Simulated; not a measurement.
# Where the states of NaBi lie

NaBi (space group P4/mmm, No. 123); a = 3.405 Å and c = 4.867 Å. An LDA calculation by the program (a plane-wave cutoff of 420 eV and 12 × 12 × 8 k-points); the density of states was taken on 16 × 16 × 12 k-points. Zero is the Fermi level. Much of the empty weight without a curve is what the projection leaves unassigned; the run counts them as Na 3p, though other empty shells have a part in them.

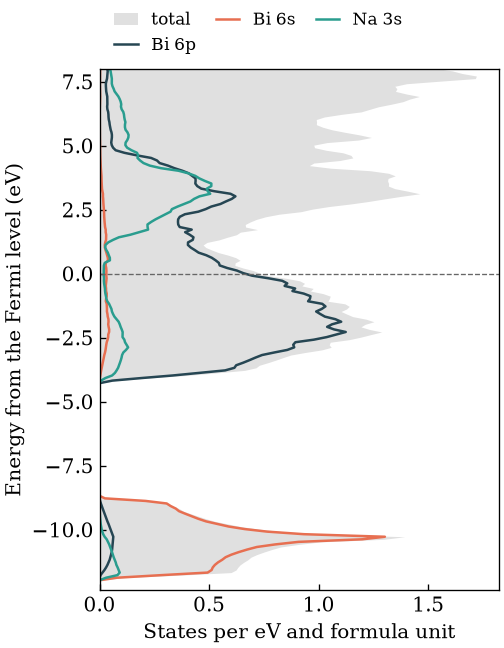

At the Fermi level the density of states is 0.74 states per eV and formula unit, mostly Bi 6p (90 %). From the Fermi level filled states run without a break down to −4.1 eV; the lowest 1 eV of this range is mainly Bi 6p (85 %) with Na 3s (12 %). The highest peak of filled states in the plot, at about −10.3 eV, is almost purely Bi 6s (92 %).

Spin–orbit coupling is left out. It splits the 6p states of Bi by over 1 eV, so the real states there look different.

Cost of the run (SCF, fields at the nuclei and DOS, LDA, NaBi, 2 atoms, k-mesh 12×12×8, cutoff 420 eV, dense mesh 16×16×12): 5.7 s of wall time on 4 threads of Intel Xeon Platinum 8488C (Sapphire Rapids), shared host.
